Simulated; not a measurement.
# Sn on the P site in SnP₂O₇: how the atoms around it move

Sn on the P site in SnP₂O₇, a crystal with space group P1̄: charge state −1, in a supercell of 80 atoms. The atoms were relaxed with PBEsol.

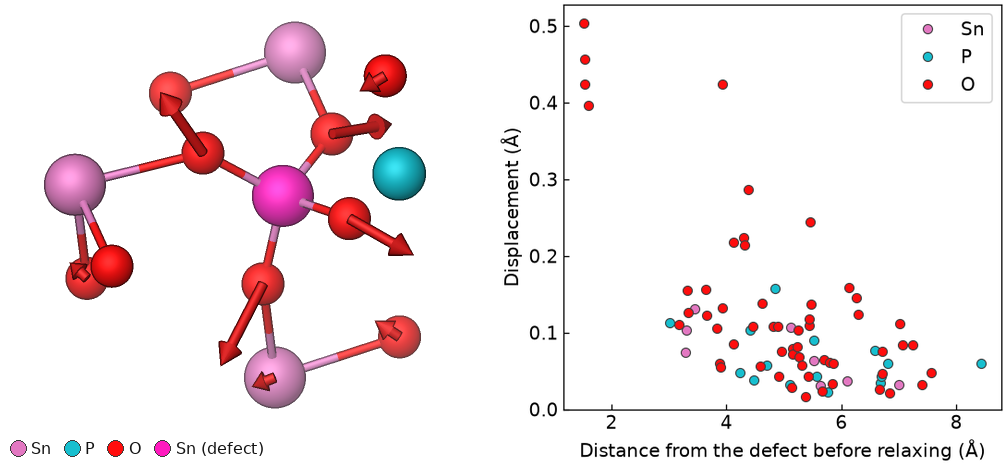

Left: the surroundings of the defect before relaxing, with arrows 3 times as long as the displacements. Right: how far each other atom moves.

The nearest neighbours of the Sn atom are four O. Their distance from it grows from 1.54 to 1.93 Å on average. The largest displacement of another atom is 0.50 Å; beyond 5.0 Å, half the shortest distance between a defect and its periodic image, no atom moves by more than 0.25 Å.

The run (relaxation of atoms, PBEsol, Sn9P15O56, 80 atoms, charge -1, k-mesh 1×1×1, cutoff 420 eV) took 3.4 min on 4 threads of Arm Neoverse V1, shared host.
